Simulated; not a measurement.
# Atoms in PtTe₂

Moncheite (PtTe₂), trigonal, space group P3̄m1 (No. 164), with a = 4.043 Å and c = 5.131 Å. The picture shows the structure after relaxing cell and atoms with PBEsol.

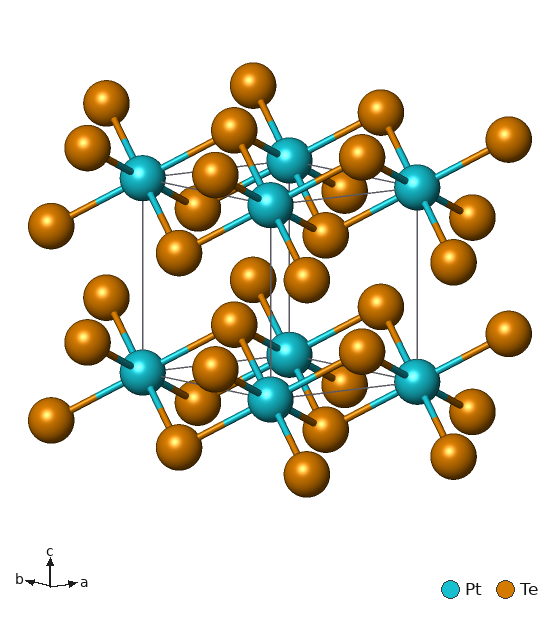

The frame is the conventional cell. Atoms beyond the cell are drawn where they complete the neighbours of those inside.

**By how many Te atoms is Pt surrounded, and in which shape?** Six Te, at the corners of a distorted octahedron, 2.69 Å away.

**And seen from Te: to which atoms is it bound?** To three Pt.

**Which formula do these two numbers give?** Each Pt has 6 bonds to Te and each Te has 3 to Pt, so there are 6/3 = 2 Te for each Pt: PtTe₂.

Run time: 7.5 min on 4 threads of AMD EPYC 7R43 (Zen 3), shared host (cell relaxation, PBEsol, Te2Pt, 3 atoms, k-mesh 12×12×8, cutoff 1142.9 eV).
